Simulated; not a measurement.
# BP (F-43m): free strain along [001] against strain, fitted and tested on a withheld row

System: BP (F-43m), 1 B and 1 P in the cell. From the study “BP (F-43m): modes against uniaxial strain along [110]”.

Method: DFT PBE, scalar-relativistic, plane waves, PAW; PAW set soft_1. Settings shared by all rows: cutoff 420 eV. Only the zone centre was solved, so an instability at another wavevector cannot show here.

Stress is positive in compression; energies are extrapolated to zero smearing, and E0 is that at rest; the edges not held and the atoms are relaxed in each cell.

The table, with one value held back:

| strain (%) | free strain along [001] (%) |
| --- | --- |
| -4 | 0.844 |
| -3 | 0.636 |
| -2 | 0.424 |
| -1 | 0.213 |
| 0 | 0.000 |
| 1 | -0.210 |
| 2 | ? |
| 3 | -0.638 |
| 4 | -0.854 |

What free strain along [001] should the row at strain = 2 % hold? Fit a suitable law to the other rows.

**Law.** A free edge answers a strain in proportion at first, so a cubic holds the ratio and its change. In symbols, y = c0 + c1 x + c2 x² + c3 x³, both in %, with free strain along [001] in %.

**Fit.** Least squares on 8 rows gives c0 = 0.0014527, c1 = -0.21202, c2 = -3.7151e-4 and c3 = -1.6998e-5.

| strain (%) | computed | fit | computed − fit |
| --- | --- | --- | --- |
| -4 | 0.844 | 0.8447 | -0.0007 |
| -3 | 0.636 | 0.6346 | 0.0014 |
| -2 | 0.424 | 0.4241 | -0.0001 |
| -1 | 0.213 | 0.2131 | -0.0001 |
| 0 | 0.000 | 0.0015 | -0.0015 |
| 1 | -0.210 | -0.2110 | 0.0010 |
| 3 | -0.638 | -0.6384 | 0.0004 |
| 4 | -0.854 | -0.8537 | -0.0003 |

At zero strain the ratio is −c1 = 0.212, the Poisson ratio for this pair of directions.

**Prediction.** At strain = 2 % the law predicts -0.4242 %. The computed value is -0.424 %, within one unit of its last digit of the prediction. The row lies between fitted rows, so this is an interpolation. The miss is of the size of the rounding of the printed values.

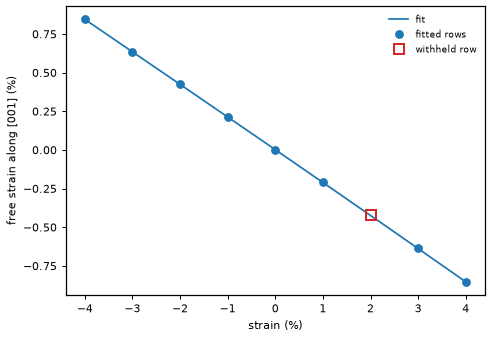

The rows, the fitted law and the withheld row.

Wall times in the study that this comes from, which may hold more runs than are used here (PBE, BP, 2 atoms, cutoff 420 eV), all on 4 threads of Arm Neoverse V2, shared host:

| run | k-mesh | runs | wall time |
| --- | --- | --- | --- |
| cell relaxation | 10×10×10 | 1 | 1.4 s |
| cell relaxation | 12×12×12 | 9 | 1.1 to 8.9 s each |
| DFPT phonons | 12×12×12 | 9 | 7.6 to 9 s each |

[Hosts, paths, dates, database ids (printed as entryN), source tags and the programs' standing remarks are cut or masked in the printed files.]
